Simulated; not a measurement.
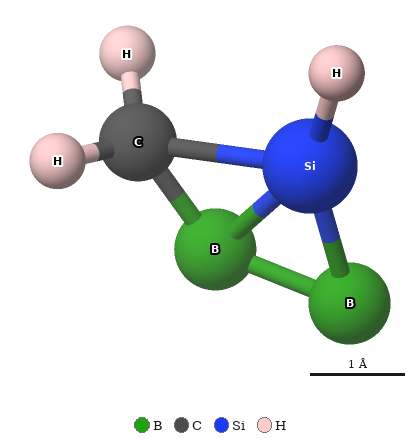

*The input geometry (ball-and-stick view, seen at a tilt).*

Bond lengths as drawn: B–B 1.58 Å, B–C 1.52 Å, B–Si 1.89 to 1.97 Å, C–H 1.11 Å, C–Si 2.05 Å and H–Si 1.50 Å.

## CH3B2Si: geometry relaxation

The run: geometry relaxation of CH3B2Si, multiplicity 2. Method and program: UKS PBE0-D4/def2-TZVP.

Figures and captions count atoms from 1; the log counts them from 0 in places.

What the program printed
```
Functional definition: PBE0
  name "PBE0"
  cite "Adamo & Barone, J. Chem. Phys. 110, 6158 (1999) doi:10.1063/1.478522"
  cite "Perdew, Burke & Ernzerhof, Phys. Rev. Lett. 77, 3865 (1996) doi:10.1103/PhysRevLett.77.3865"
  parent pbe
  parameter a = 0.25
  parameter kappa = 0.804
  parameter beta = 0.06672455060314922
  exchange = (1 - a)*pbe_x(kappa = kappa, mu = beta*pi^2/3) + a*exact_x
  correlation = pbe_c(beta = beta)
918 factors; their error is unknown
mean field evaluation 1: about -10297.1013 eV, gradient 3.9e1 eV
mean field evaluation 2: about -10281.9472 eV, gradient 6.0e1 eV
mean field evaluation 4: about -10305.3653 eV, gradient 6.8e0 eV
mean field evaluation 8: about -10305.6646 eV, gradient 1.6e-1 eV
mean field evaluation 16: about -10305.6965 eV, gradient 1.9e-3 eV
mean field -10305.69647562 eV, -378.7273600272 hartree, gradient 1.8e-5 eV, S^2 0.767811; 0 other end points of the search recorded, 0 dependent functions left out
the calculation of the forces begins
reference -10305.69650606 eV, -378.7273611459 hartree; 17, 16 occupied and 131, 132 virtual orbitals, 918 factors
relax step   1: F+E_penalty+E_count = -10305.82349720 eV  Δ(F+E_penalty+E_count) = +0.000e0 eV  max|allowed force component| = 5.839e-1 eV/Å  Δτ_max = 0.0000 Å  (40 SCF iters, accepted)
these checks for a lower state are left out or cut short: starts, cluster_reference, orbital_swaps, neighbouring_geometries, increment
918 factors; their error is unknown
mean field evaluation 32: about -10305.7256 eV, gradient 1.3e-5 eV
mean field -10305.72557091 eV, -378.7284292593 hartree, gradient 1.3e-5 eV, S^2 0.767269; 0 other end points of the search recorded, 0 dependent functions left out
the calculation of the forces begins
reference -10305.72560130 eV, -378.7284303762 hartree; 17, 16 occupied and 131, 132 virtual orbitals, 918 factors
relax step   2: F+E_penalty+E_count = -10305.85284991 eV  Δ(F+E_penalty+E_count) = -2.935e-2 eV  max|allowed force component| = 2.687e-1 eV/Å  Δτ_max = 0.0201 Å  (42 SCF iters, accepted)
these checks for a lower state are left out or cut short: starts, cluster_reference, orbital_swaps, neighbouring_geometries, increment
918 factors; their error is unknown
mean field -10305.73135764 eV, -378.7286419178 hartree, gradient 2.6e-5 eV, S^2 0.766714; 0 other end points of the search recorded, 0 dependent functions left out
the calculation of the forces begins
reference -10305.73138799 eV, -378.7286430332 hartree; 17, 16 occupied and 131, 132 virtual orbitals, 918 factors
relax step   3: F+E_penalty+E_count = -10305.85876477 eV  Δ(F+E_penalty+E_count) = -5.915e-3 eV  max|allowed force component| = 6.560e-2 eV/Å  Δτ_max = 0.0110 Å  (42 SCF iters, accepted)
these checks for a lower state are left out or cut short: starts, cluster_reference, orbital_swaps, neighbouring_geometries, increment
918 factors; their error is unknown
mean field -10305.73177285 eV, -378.7286571762 hartree, gradient 2.5e-5 eV, S^2 0.766649; 0 other end points of the search recorded, 0 dependent functions left out
the calculation of the forces begins
reference -10305.73180322 eV, -378.7286582922 hartree; 17, 16 occupied and 131, 132 virtual orbitals, 918 factors
relax step   4: F+E_penalty+E_count = -10305.85919171 eV  Δ(F+E_penalty+E_count) = -4.269e-4 eV  max|allowed force component| = 4.898e-2 eV/Å  Δτ_max = 0.0049 Å  (43 SCF iters, accepted)
these checks for a lower state are left out or cut short: starts, cluster_reference, orbital_swaps, neighbouring_geometries, increment
918 factors; their error is unknown
mean field -10305.73219715 eV, -378.7286727690 hartree, gradient 2.5e-5 eV, S^2 0.766550; 0 other end points of the search recorded, 0 dependent functions left out
the calculation of the forces begins
reference -10305.73222755 eV, -378.7286738864 hartree; 17, 16 occupied and 131, 132 virtual orbitals, 918 factors
relax step   5: F+E_penalty+E_count = -10305.85957240 eV  Δ(F+E_penalty+E_count) = -3.807e-4 eV  max|allowed force component| = 6.852e-2 eV/Å  Δτ_max = 0.0170 Å  (42 SCF iters, accepted)
these checks for a lower state are left out or cut short: starts, cluster_reference, orbital_swaps, neighbouring_geometries, increment
918 factors; their error is unknown
mean field -10305.73238367 eV, -378.7286796237 hartree, gradient 1.4e-5 eV, S^2 0.766539; 0 other end points of the search recorded, 0 dependent functions left out
the calculation of the forces begins
reference -10305.73241408 eV, -378.7286807413 hartree; 17, 16 occupied and 131, 132 virtual orbitals, 918 factors
relax step   6: F+E_penalty+E_count = -10305.85976123 eV  Δ(F+E_penalty+E_count) = -1.888e-4 eV  max|allowed force component| = 1.812e-2 eV/Å  Δτ_max = 0.0034 Å  (35 SCF iters, accepted)
these checks for a lower state are left out or cut short: starts, cluster_reference, orbital_swaps, neighbouring_geometries, increment
918 factors; their error is unknown
mean field -10305.73239339 eV, -378.7286799809 hartree, gradient 8.5e-5 eV, S^2 0.766537; 0 other end points of the search recorded, 0 dependent functions left out
the calculation of the forces begins
reference -10305.73242380 eV, -378.7286810984 hartree; 17, 16 occupied and 131, 132 virtual orbitals, 918 factors
relax step   7: F+E_penalty+E_count = -10305.85976961 eV  Δ(F+E_penalty+E_count) = -8.383e-6 eV  max|allowed force component| = 2.636e-3 eV/Å  Δτ_max = 0.0005 Å  (29 SCF iters, accepted)
918 factors; their error is unknown
mean field evaluation 64: about -10305.7010 eV, gradient 1.9e-1 eV
```

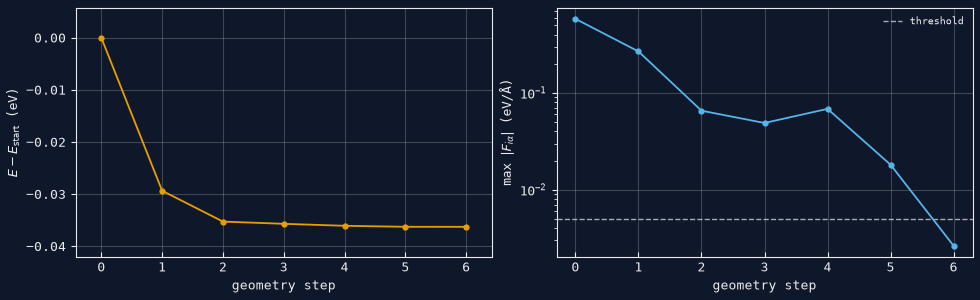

*Progress of the relaxation, step by step (the first geometry is step 0 here and step 1 in the log).*

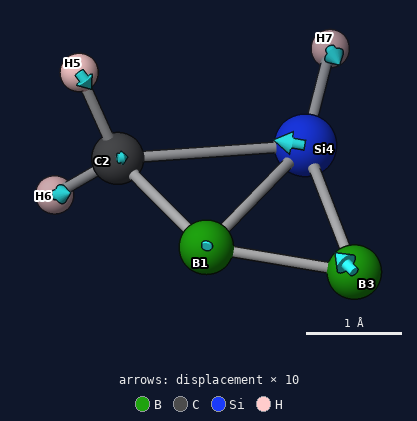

*The starting structure with the displacements as teal arrows, magnified 10 times (ball-and-stick view, seen at a tilt). The two geometries are laid on each other by the best rigid fit.*

The largest move after the best rigid fit is that of Si4, 0.036 Å. By element the largest moves are Si 0.036 Å, B 0.035 Å, H 0.027 Å, C 0.013 Å. Distances before and after: C2–Si4 2.051 → 2.005 Å, B1–B3 1.580 → 1.554 Å, B1–Si4 1.969 → 1.945 Å, Si4–H7 1.499 → 1.481 Å. Among the angles that change: B1–Si4–H7 157.8° → 160.6°, B3–Si4–H7 153.9° → 151.3°, C2–Si4–H7 113.5° → 115.7°. The energy falls by 0.036 eV in 6 geometry steps. The largest force component goes from 0.58 to 0.0026 eV/Å. (Atoms are counted from 1 in the order of the input.)

```
mean field -10305.73239339 eV, -378.7286799809 hartree, gradient 8.5e-5 eV, S^2 0.766537; 1 other end points of the search recorded, 0 dependent functions left out
the calculation of the forces begins
reference -10305.73242380 eV, -378.7286810984 hartree; 17, 16 occupied and 131, 132 virtual orbitals, 918 factors
Total energy: -10305.85980002 eV, -378.7333620880 hartree
Atom 0 at     0.155880     0.424369     1.174045 Å, force    -0.001394     0.002636    -0.001672 eV/Å
Atom 1 at    -0.349121     0.831050    -0.188020 Å, force     0.000751    -0.001719     0.000509 eV/Å
Atom 2 at     0.775074    -0.889900     1.726369 Å, force     0.000537    -0.001245     0.000343 eV/Å
Atom 3 at     0.353880    -1.043846    -0.085457 Å, force    -0.000013    -0.000321    -0.000547 eV/Å
Atom 4 at     0.236002     1.502770    -0.814134 Å, force     0.000186     0.000250     0.000506 eV/Å
Atom 5 at    -1.418482     0.906226    -0.378829 Å, force    -0.000053     0.000167     0.000567 eV/Å
Atom 6 at     0.302006    -1.819518    -1.345681 Å, force    -0.000014     0.000232     0.000294 eV/Å
Dipole moment:    -0.158975     0.066655    -0.512887 e Å
```

Trajectory as extended XYZ (Å, eV, eV/Å), 7 frames, from step=1 to step=7
```
7
Properties=species:S:1:pos:R:3:forces:R:3 step=1 energy=-10305.82350
B     0.1560    0.4296    1.1816    0.0602  -0.4153  -0.3408
C    -0.3533    0.8428   -0.1876   -0.0091   0.0280   0.0030
B     0.7867   -0.8994    1.7576   -0.2862   0.3955  -0.5460
Si    0.3681   -1.0736   -0.0723   -0.0703   0.2873   0.1275
H     0.2423    1.5184   -0.8310   -0.3045  -0.3770   0.3506
H    -1.4395    0.9121   -0.3886    0.5839  -0.0569   0.1168
H     0.2949   -1.8187   -1.3714    0.0261   0.1385   0.2889
7
Properties=species:S:1:pos:R:3:forces:R:3 step=2 energy=-10305.85285
B     0.1543    0.4297    1.1756    0.0599  -0.2687  -0.1405
C    -0.3508    0.8385   -0.1842    0.0148  -0.0653  -0.0331
B     0.7791   -0.8899    1.7417   -0.1097   0.1390  -0.2263
Si    0.3633   -1.0640   -0.0774   -0.0463   0.2588   0.1788
H     0.2394    1.5024   -0.8219   -0.0910  -0.0905   0.1016
H    -1.4239    0.9026   -0.3843    0.1598   0.0000   0.0357
H     0.2938   -1.8083   -1.3613    0.0125   0.0266   0.0838
7
Properties=species:S:1:pos:R:3:forces:R:3 step=3 energy=-10305.85877
B     0.1546    0.4235    1.1681    0.0212  -0.0153   0.0594
C    -0.3495    0.8326   -0.1875    0.0168  -0.0397   0.0094
B     0.7757   -0.8876    1.7321   -0.0036   0.0111   0.0016
Si    0.3603   -1.0553   -0.0770   -0.0320   0.0656  -0.0315
H     0.2361    1.5000   -0.8159    0.0209   0.0119  -0.0232
H    -1.4177    0.9037   -0.3808   -0.0313  -0.0070  -0.0095
H     0.2957   -1.8058   -1.3507    0.0080  -0.0266  -0.0061
7
Properties=species:S:1:pos:R:3:forces:R:3 step=4 energy=-10305.85919
B     0.1551    0.4241    1.1706    0.0122   0.0018   0.0490
C    -0.3492    0.8328   -0.1857   -0.0005  -0.0264  -0.0382
B     0.7754   -0.8874    1.7309    0.0077  -0.0111   0.0139
Si    0.3583   -1.0512   -0.0787   -0.0191   0.0326  -0.0278
H     0.2375    1.4980   -0.8167   -0.0001   0.0105  -0.0018
H    -1.4178    0.9011   -0.3812   -0.0070   0.0081   0.0001
H     0.2959   -1.8063   -1.3507    0.0069  -0.0155   0.0048
7
Properties=species:S:1:pos:R:3:forces:R:3 step=5 energy=-10305.85957
B     0.1553    0.4240    1.1714    0.0241  -0.0169   0.0685
C    -0.3499    0.8344   -0.1864   -0.0022  -0.0281  -0.0466
B     0.7752   -0.8907    1.7260   -0.0114   0.0271  -0.0060
Si    0.3546   -1.0454   -0.0848   -0.0009  -0.0039  -0.0090
H     0.2364    1.5033   -0.8142   -0.0047   0.0067   0.0000
H    -1.4191    0.9064   -0.3786   -0.0009   0.0081  -0.0010
H     0.3026   -1.8208   -1.3451   -0.0041   0.0070  -0.0058
7
Properties=species:S:1:pos:R:3:forces:R:3 step=6 energy=-10305.85976
B     0.1558    0.4243    1.1736    0.0033   0.0014   0.0145
C    -0.3491    0.8314   -0.1876   -0.0057   0.0027  -0.0181
B     0.7751   -0.8898    1.7265   -0.0002  -0.0001  -0.0008
Si    0.3539   -1.0439   -0.0853    0.0012  -0.0071  -0.0052
H     0.2363    1.5027   -0.8142   -0.0049  -0.0024   0.0044
H    -1.4187    0.9060   -0.3788    0.0066   0.0018   0.0014
H     0.3019   -1.8195   -1.3459   -0.0003   0.0036   0.0039
7
Properties=species:S:1:pos:R:3:forces:R:3 step=7 energy=-10305.85977
B     0.1559    0.4244    1.1740   -0.0014   0.0026  -0.0017
C    -0.3491    0.8310   -0.1880    0.0008  -0.0017   0.0005
B     0.7751   -0.8899    1.7264    0.0005  -0.0012   0.0003
Si    0.3539   -1.0438   -0.0855    0.0000  -0.0003  -0.0005
H     0.2360    1.5028   -0.8141    0.0002   0.0003   0.0005
H    -1.4185    0.9062   -0.3788   -0.0001   0.0002   0.0006
H     0.3020   -1.8195   -1.3457    0.0000   0.0002   0.0003
```

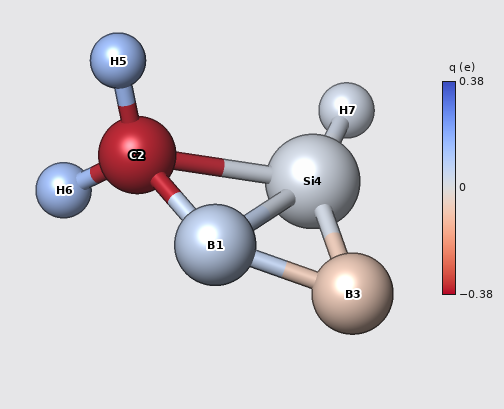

*Mulliken charges, as the colour of each atom (ball-and-stick view, seen at a tilt; atoms are numbered from 1 in the order of the input).*

By element: B −0.07 to +0.07, C −0.36, Si +0.03 and H +0.04 to +0.15 e.

The run was set up as follows.

Input
```yaml
crystal:
  periodic: [false, false, false]
  atoms:
    - {symbol: B, position_ang: [0.155964, 0.429588, 1.181586]}
    - {symbol: C, position_ang: [-0.353274, 0.842842, -0.187626]}
    - {symbol: B, position_ang: [0.786724, -0.899424, 1.757634]}
    - {symbol: Si, position_ang: [0.368147, -1.073609, -0.072275]}
    - {symbol: H, position_ang: [0.242266, 1.518423, -0.831042]}
    - {symbol: H, position_ang: [-1.439503, 0.912062, -0.388559]}
    - {symbol: H, position_ang: [0.294916, -1.818731, -1.371426]}
basis:
  gaussian: {orbitals: def2-TZVP}
magnetization: {spin_polarized: true, initial_magnetization: 1}
hamiltonian: {xc: pbe0, dispersion: d4}
relax: {f_tol: 0.005, max_steps: 200}
```

Launched with:
```bash
dft run in.yaml --threads 2 --pin off --events-out ev --progress --plain --max-ram 4352MiB
```

Summary

- outcome: converged
- total energy: −10305.8598 eV
- mean-field energy: −10305.7324 eV
- dispersion energy: −0.1274 eV
- ⟨S²⟩: 0.767
- SCF solution under orbital rotations: stable
- largest force (length of the vector) at the end: 0.003 eV/Å
- dipole moment: 2.60 D
- hardware: 2 threads of Arm Neoverse V2, 23 GiB of memory available, shared host
- wall time: 31 s (CPU time 60 s)
- peak memory: 0.34 GiB
